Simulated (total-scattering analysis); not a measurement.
# Amorphous Al₃₆Cu₃₅Mg₂₉: neutron diffraction with two isotopes of Cu

500 atoms of amorphous Al₃₆Cu₃₅Mg₂₉ at 300 K were simulated by classical molecular dynamics, MEAM Al-Si-Mg-Cu-Fe potential (Jelinek et al., Phys. Rev. B 85, 245102 (2012)). The density is 3.63 g/cm³. All curves are averages over 8.0 ps. How it was made: 500 atoms placed at random at 3.44 g/cm³, melted at 1830 K for 8 ps, cooled at 100 K/ps. So fast a quench leaves no time for crystals. F(Q) was worked out twice from the same atoms, with all Cu as ⁶⁵Cu and as ⁶³Cu.

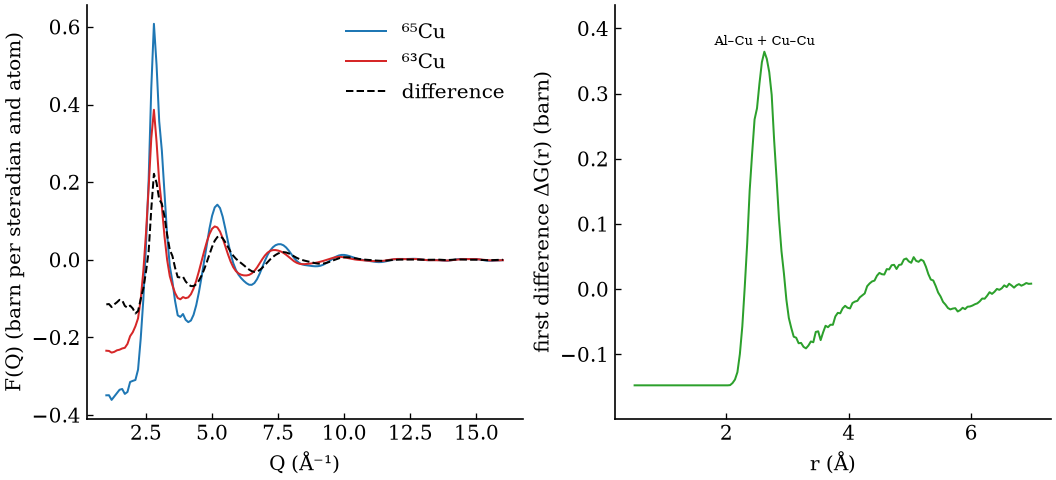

⁶⁵Cu scatters neutrons with a length of 10.20 fm, ⁶³Cu with 6.48 fm. All other atoms scatter as before, so in the difference of the two F(Q) every pair without Cu cancels. What is left weighs Cu–Cu with 51 %, Mg–Cu with 27 % and Al–Cu with 22 %. The right panel shows the same difference by distance, taken straight from the pair functions: a peak at 2.62 Å for Al–Cu and Cu–Cu.

Measured cost: 87 s on 1 thread of Intel Xeon Platinum 8375C at 2.90GHz (Ice Lake), shared host (LAMMPS, dynamics of 19226 steps in all, Mg72Al91Cu87, 500 atoms).
